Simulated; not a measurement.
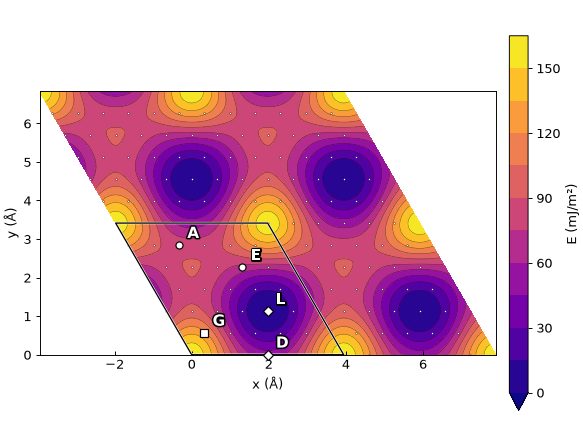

A bilayer of two TePt sheets (8 atoms in the cell). 
- The upper layer of a bilayer is slid over the lower one; relaxed at each slide: nothing; the origin of the map has Te5 above Te4; the distance between the facing planes is held at 3.43 Å.
- Places are given modulo a cell vector. The map is drawn in real space over the plane of the slide.
- The scan uses a 6 × 6 grid; 10 points were computed and 26 follow by symmetry.
- Energies are in mJ/m², from the lowest grid point.
- At a held distance the lowest stacking need not be the one that binds best once the distance relaxes.
- Computed with DFT PBE+D3(BJ), scalar-relativistic, plane waves, PAW. Settings: cutoff 420 eV, k-mesh 9×9×1, gaussian smearing 0.1 eV, no spin polarisation.

The picture shows filled contours, dots at the grid points, the outline of one cell of the 2 × 2 shown, lettered points. Between grid points the surface is interpolated.

What kind of point is each of D, E, L: minimum, saddle, maximum or slope?

Answer. D: on a slope; E: on a slope; L: minimum. (In these two coordinates alone; a stationary point may lie a little off the grid point.)

Rank the lettered points by energy, lowest first.

Answer. L (0 mJ/m²), D (52 mJ/m²), E (71 mJ/m²), A (83 mJ/m²), G (123 mJ/m²).

PAW datasets: the set soft_1.

The run behind this (8 atoms in its input) needed 3.9 min of wall time on 4 threads of Arm Neoverse V1. The command was `dft run input.yaml --threads 4 --pin off --max-ram 12288MiB --backend cpu --events-out ev --progress --plain --runs-dir out`. The host was shared, so the time is rough. The program was a development build.
